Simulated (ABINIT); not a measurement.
# Positron calculation, with input and output: In3Se (part 1 of 2)

The run: positron calculation of In3Se (4 atoms in the cell). Method and program: Kohn-Sham DFT of a periodic cell, WC, JTH PAW PBE v2.0 sp, no spin polarisation (ABINIT 10.8.3).

The structure derives from a Materials Project entry.

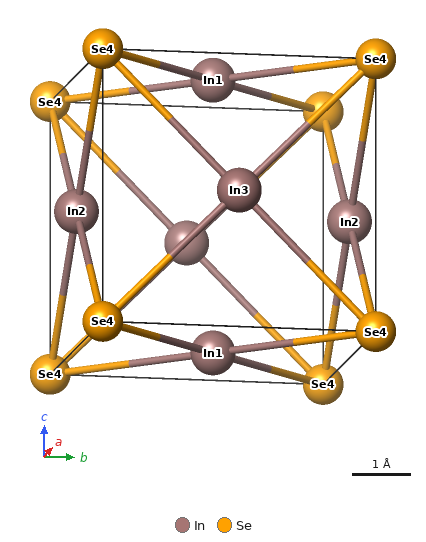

The structure as given in the input (ball-and-stick view of the cell of the calculation, seen at an oblique angle; atoms are numbered from 1 in the order of the input). An atom can appear more than once, as a periodic image.

### The input
```
# Datasets
ndtset 2

# Pseudopotentials
pp_dirpath "./"
pseudos "In.GGA_PBE-JTH_sp.xml, Se.GGA_PBE-JTH.xml"

# Structure
acell 9.077786989 9.077786989 9.077786989
rprim
     1.0000000000     0.0000000000     0.0000000000
     0.0000000000     1.0000000000     0.0000000000
     0.0000000000     0.0000000000     1.0000000000
ntypat 2
znucl 49 34
natom 4
typat 1 1 1 2
xred
            1/2            1/2            0.0
            1/2            0.0            1/2
            0.0            1/2            1/2
            0.0            0.0            0.0

# Plane-wave basis
ecut 22.0
pawecutdg 35.2

# Exchange and correlation
ixc 23

# SCF cycle
nstep 80
nline 3

# Output
iomode 3
prteig 0
prtebands 0
prtwf 0

# Dataset 1: electrons
kptopt1 1
ngkpt1 4 4 4
nshiftk1 1
shiftk1 0.0 0.0 0.0
nband1 12
occopt1 3
tsmear1 0.00183747
tolvrs1 1.0e-10
prtden1 1

# Dataset 2: positron in the electrons' density
positron2 1
ixcpositron2 3
getden2 1
kptopt2 0
nkpt2 1
kpt2 0.0 0.0 0.0
nband2 1
occopt2 2
occ2 1.0
posocc2 1.0
toldfe2 1.0e-7
nline2 10
nnsclo2 2
optforces2 0
optstress2 0
prtden2 0
```

Run on 1 thread of Intel Xeon (Sapphire Rapids), 32 GiB of memory available, shared host.

Run as:
```bash
abinit run.abi > log 2>&1
```

### Output
```
.Version 10.8.3 of ABINIT
 DATASET    1 : space group Pm -3 m (#221); Bravais cP (primitive cubic)
================================================================================
 Values of the parameters that define the memory need for DATASET  1.
     intxc =       0    ionmov =       0      iscf =      17    lmnmax =      13
     lnmax =       5     mgfft =      40  mpssoang =       3    mqgrid =    3001
     natom =       4  nloc_mem =       2    nspden =       1   nspinor =       1
    nsppol =       1      nsym =      48    n1xccc =       1    ntypat =       2
    occopt =       3   xclevel =       2
       mpw =        3712          nfft =       64000          nkpt =          10
 PAW method is used; the additional fine FFT grid is defined by:
   mgfftf=        50    nfftf =    125000
================================================================================
================================================================================

 DATASET    2 : space group Pm -3 m (#221); Bravais cP (primitive cubic)
================================================================================
 Values of the parameters that define the memory need for DATASET  2.
     intxc =       0    ionmov =       0      iscf =      17    lmnmax =      13
     lnmax =       5     mgfft =      40  mpssoang =       3    mqgrid =    3001
     natom =       4  nloc_mem =       2    nspden =       1   nspinor =       1
    nsppol =       1      nsym =      48    n1xccc =       1    ntypat =       2
    occopt =       2   xclevel =       2
       mpw =        1872          nfft =       64000          nkpt =           1
 PAW method is used; the additional fine FFT grid is defined by:
   mgfftf=        50    nfftf =    125000
================================================================================
================================================================================

--------------------------------------------------------------------------------
------------- Echo of variables that govern the present computation ------------
--------------------------------------------------------------------------------
 -outvars: echo values of preprocessed input variables --------
            acell      9.0777869890E+00  9.0777869890E+00  9.0777869890E+00 Bohr
              amu      1.14820000E+02  7.89600000E+01
             ecut      2.20000000E+01 Hartree
           getden1          0
           getden2          1
              ixc          23
      ixcpositron1          1
      ixcpositron2          3
           jdtset        1    2
           kptopt1          1
           kptopt2          0
         kptrlatt        4    0    0      0    4    0      0    0    4
          kptrlen1     3.63111480E+01
          kptrlen2     3.00000000E+01
            natom           4
            nband1         12
            nband2          1
           ndtset           2
            ngfft          40      40      40
          ngfftdg          50      50      50
             nkpt1         10
             nkpt2          1
            nline1          3
            nline2         10
           nnsclo1          0
           nnsclo2          2
            nstep          80
             nsym          48
           ntypat           2
           occopt1          3
           occopt2          2
        optforces1          2
        optforces2          0
        optstress1          1
        optstress2          0
        pawecutdg      3.52000000E+01 Hartree
         positron1          0
         positron2          1
           prtden1          1
           prtden2          0
        prtebands           0
           prteig           0
            prtwf           0
           shiftk1     0.00000000E+00  0.00000000E+00  0.00000000E+00
           shiftk2     5.00000000E-01  5.00000000E-01  5.00000000E-01
          spgroup         221
           toldfe1     0.00000000E+00 Hartree
           toldfe2     1.00000000E-07 Hartree
           tolvrs1     1.00000000E-10
           tolvrs2     0.00000000E+00
           tsmear1     1.83747000E-03 Hartree
           tsmear2     1.00000000E-02 Hartree
            typat      1  1  1  2
           useylm           1
           xangst      2.4018789984E+00  2.4018789984E+00  0.0000000000E+00
                       2.4018789984E+00  0.0000000000E+00  2.4018789984E+00
                       0.0000000000E+00  2.4018789984E+00  2.4018789984E+00
                       0.0000000000E+00  0.0000000000E+00  0.0000000000E+00
            xcart      4.5388934945E+00  4.5388934945E+00  0.0000000000E+00
                       4.5388934945E+00  0.0000000000E+00  4.5388934945E+00
                       0.0000000000E+00  4.5388934945E+00  4.5388934945E+00
                       0.0000000000E+00  0.0000000000E+00  0.0000000000E+00
             xred      5.0000000000E-01  5.0000000000E-01  0.0000000000E+00
                       5.0000000000E-01  0.0000000000E+00  5.0000000000E-01
                       0.0000000000E+00  5.0000000000E-01  5.0000000000E-01
                       0.0000000000E+00  0.0000000000E+00  0.0000000000E+00
            znucl       49.00000   34.00000

================================================================================

 chkinp: Checking input parameters for consistency, jdtset=   1.

 chkinp: Checking input parameters for consistency, jdtset=   2.

================================================================================
== DATASET  1 ==================================================================

--- !DatasetInfo
iteration_state: {dtset: 1, }
dimensions: {natom: 4, nkpt: 10, mband: 12, nsppol: 1, nspinor: 1, nspden: 1, mpw: 3712, }
cutoff_energies: {ecut:  22.0, pawecutdg:  35.2, }
electrons: {nelect:   1.50000000E+01, charge:   0.00000000E+00, occopt:   3.00000000E+00, tsmear:   1.83747000E-03, }
meta: {optdriver: 0, ionmov: 0, optcell: 0, iscf: 17, paral_kgb: 0, }
...

 Exchange-correlation functional for the present dataset will be:
  GGA: Wu Cohen functional - ixc=23
  Z. Wu and R. E. Cohen, PRB 73, 235116 (2006)

 Real(R)+Recip(G) space primitive vectors, cartesian coordinates (Bohr,Bohr^-1):
 R(1)=  9.0777870  0.0000000  0.0000000  G(1)=  0.1101590  0.0000000  0.0000000
 R(2)=  0.0000000  9.0777870  0.0000000  G(2)=  0.0000000  0.1101590  0.0000000
 R(3)=  0.0000000  0.0000000  9.0777870  G(3)=  0.0000000  0.0000000  0.1101590
 Unit cell volume ucvol=  7.4806608E+02 bohr^3
 Angles (23,13,12)=  9.00000000E+01  9.00000000E+01  9.00000000E+01 degrees

 Coarse grid specifications (used for wave-functions):

 getcut: wavevector=  0.0000  0.0000  0.0000  ngfft=  40  40  40
         ecut(hartree)=     22.000   => boxcut(ratio)=   2.08691

 Fine grid specifications (used for densities):

 getcut: wavevector=  0.0000  0.0000  0.0000  ngfft=  50  50  50
         ecut(hartree)=     35.200   => boxcut(ratio)=   2.06231

--- Pseudopotential description ------------------------------------------------
- pspini: atom type   1  psp file is ./In.GGA_PBE-JTH_sp.xml
 Pseudopotential format is: paw10
 basis_size (lnmax)=  5 (lmn_size= 13), orbitals=   0   0   1   1   2
 Spheres core radius: rc_sph= 2.90115454
 Shapefunction is SIN type: shapef(r)=[sin(pi*r/rshp)/(pi*r/rshp)]**2
 Radius for shape functions =  2.20905649
 Compensation charge density is not taken into account in XC energy/potential

- pspini: atom type   2  psp file is ./Se.GGA_PBE-JTH.xml
 Pseudopotential format is: paw10
 basis_size (lnmax)=  4 (lmn_size=  8), orbitals=   0   0   1   1
 Spheres core radius: rc_sph= 2.21132333
 Shapefunction is BESSEL type: shapef(r,l)=aa(1,l)*jl(q(1,l)*r)+aa(2,l)*jl(q(2,l)*r)
 Radius for shape functions =  2.00656599
 Compensation charge density is not taken into account in XC energy/potential

   1.73629745E+03                                ecore*ucvol(ha*bohr**3)
--------------------------------------------------------------------------------

================================================================================

--- !BeginCycle
iteration_state: {dtset: 1, }
solver: {iscf: 17, nstep: 80, nline: 3, wfoptalg: 10, }
tolerances: {tolvrs: 1.00E-10, }
...

     iter   Etot(hartree)      deltaE(h)  residm     nres2
 ETOT  1  -15.744009819782    -1.574E+01 4.868E-02 7.901E-01
 ETOT  2  -15.867685179496    -1.237E-01 7.837E-03 1.402E-01
 ETOT  3  -15.866449953915     1.235E-03 1.537E-03 3.982E-02
 ETOT  4  -15.866346887005     1.031E-04 7.601E-04 5.324E-03
 ETOT  5  -15.866303743346     4.314E-05 1.673E-04 1.396E-04
 ETOT  6  -15.866305840288    -2.097E-06 5.387E-05 8.668E-05
 ETOT  7  -15.866305135125     7.052E-07 1.120E-05 1.933E-06
 ETOT  8  -15.866305152689    -1.756E-08 3.849E-06 3.061E-07
 ETOT  9  -15.866305150628     2.061E-09 1.638E-06 8.221E-08
 ETOT 10  -15.866305149953     6.755E-10 1.381E-06 1.819E-09
 ETOT 11  -15.866305150020    -6.715E-11 1.147E-06 1.927E-10
 ETOT 12  -15.866305150017     3.212E-12 1.040E-06 1.689E-11

 At SCF step   12       nres2   =  1.69E-11 < tolvrs=  1.00E-10 =>converged.

 Cartesian components of stress tensor (hartree/bohr^3)
  sigma(1 1)=  9.15110907E-05  sigma(3 2)=  0.00000000E+00
  sigma(2 2)=  9.15110907E-05  sigma(3 1)=  0.00000000E+00
  sigma(3 3)=  9.15110907E-05  sigma(2 1)=  0.00000000E+00

--- !ResultsGS
iteration_state: {dtset: 1, }
comment   : Summary of ground state results
lattice_vectors:
- [  9.0777870,   0.0000000,   0.0000000, ]
- [  0.0000000,   9.0777870,   0.0000000, ]
- [  0.0000000,   0.0000000,   9.0777870, ]
lattice_lengths: [   9.07779,    9.07779,    9.07779, ]
lattice_angles: [ 90.000,  90.000,  90.000, ] # degrees, (23, 13, 12)
lattice_volume:   7.4806608E+02
convergence: {deltae:  3.212E-12, res2:  1.689E-11, residm:  1.040E-06, diffor: null, }
etotal    :  -1.58663052E+01
entropy   :   0.00000000E+00
fermie    :   1.21234680E-02
cartesian_stress_tensor: # hartree/bohr^3
- [  9.15110907E-05,   0.00000000E+00,   0.00000000E+00, ]
- [  0.00000000E+00,   9.15110907E-05,   0.00000000E+00, ]
- [  0.00000000E+00,   0.00000000E+00,   9.15110907E-05, ]
pressure_GPa:  -2.6923E+00
xred      :
- [  5.0000E-01,   5.0000E-01,   0.0000E+00, In]
- [  5.0000E-01,   0.0000E+00,   5.0000E-01, In]
- [  0.0000E+00,   5.0000E-01,   5.0000E-01, In]
- [  0.0000E+00,   0.0000E+00,   0.0000E+00, Se]
cartesian_forces: # hartree/bohr
- [ -0.00000000E+00,  -0.00000000E+00,  -0.00000000E+00, ]
- [ -0.00000000E+00,  -0.00000000E+00,  -0.00000000E+00, ]
- [ -0.00000000E+00,  -0.00000000E+00,  -0.00000000E+00, ]
- [ -0.00000000E+00,  -0.00000000E+00,  -0.00000000E+00, ]
force_length_stats: {min:   0.00000000E+00, max:   0.00000000E+00, mean:   0.00000000E+00, }
...

 Integrated electronic density in atomic spheres:
 ------------------------------------------------
 Atom  Sphere_radius  Integrated_density
    1        2.90115          1.84865276
    2        2.90115          1.84865276
    3        2.90115          1.84865276
    4        2.21132          3.80926631

================================================================================

 ----iterations are completed or convergence reached----

 Mean square residual over all n,k,spin=   12.006E-09; max=  10.398E-07
 reduced coordinates (array xred) for    4 atoms
       0.500000000000      0.500000000000      0.000000000000
       0.500000000000      0.000000000000      0.500000000000
       0.000000000000      0.500000000000      0.500000000000
       0.000000000000      0.000000000000      0.000000000000
 rms dE/dt=  0.0000E+00; max dE/dt=  0.0000E+00; dE/dt below (all hartree)
    1       0.000000000000      0.000000000000      0.000000000000
    2       0.000000000000      0.000000000000      0.000000000000
    3       0.000000000000      0.000000000000      0.000000000000
    4       0.000000000000      0.000000000000      0.000000000000

 cartesian coordinates (angstrom) at end:
    1      2.40187899837582     2.40187899837582     0.00000000000000
    2      2.40187899837582     0.00000000000000     2.40187899837582
    3      0.00000000000000     2.40187899837582     2.40187899837582
    4      0.00000000000000     0.00000000000000     0.00000000000000

 cartesian forces (hartree/bohr) at end:
    1     -0.00000000000000    -0.00000000000000    -0.00000000000000
    2     -0.00000000000000    -0.00000000000000    -0.00000000000000
    3     -0.00000000000000    -0.00000000000000    -0.00000000000000
    4     -0.00000000000000    -0.00000000000000    -0.00000000000000
 frms,max,avg= 0.0000000E+00 0.0000000E+00   0.000E+00  0.000E+00  0.000E+00 h/b
```

Time and hardware: the ABINIT run behind this (4 atoms in its input) took 11 s of wall time on one thread of Intel Xeon Platinum 8488C (Sapphire Rapids). The machine was shared with other jobs.
